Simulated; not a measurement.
# Bands of ThIn₃ along high-symmetry lines

ThIn₃ in the cubic space group Pm3̄m; a = 4.960 Å. The plot shows bands calculated with the PBEsol functional and spin–orbit coupling (a plane-wave cutoff of 420 eV and 8 × 8 × 8 k-points). Zero is the Fermi level.

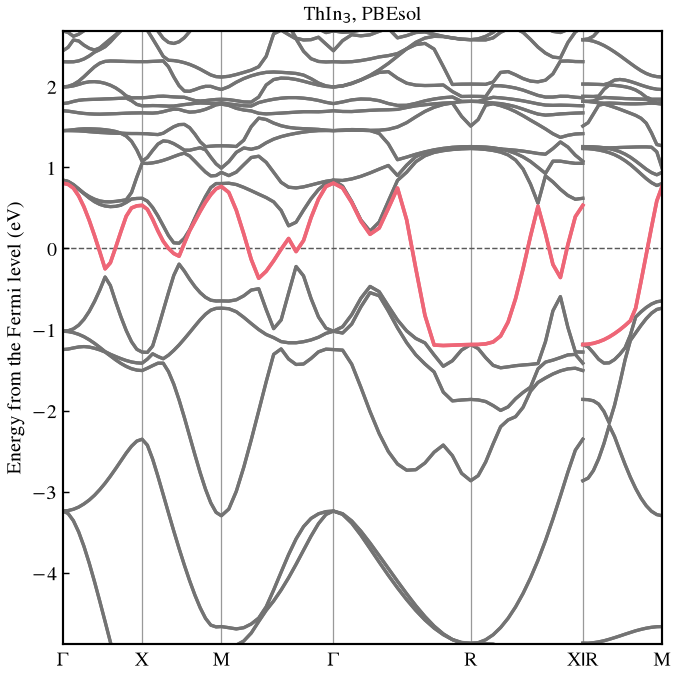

There is no gap: one band passes through the Fermi level on the path, each holding both spins. It runs from −1.20 eV between R and Γ (about 20 % of the way from R) to 0.81 eV at Γ.

Cost of the run (SCF, bands and DOS, PBEsol, spin-orbit, ThIn3, 4 atoms, k-mesh 8×8×8, cutoff 420 eV, dense mesh 12×12×12): 4.1 min of wall time on 2 threads of Arm Neoverse V2, shared host.
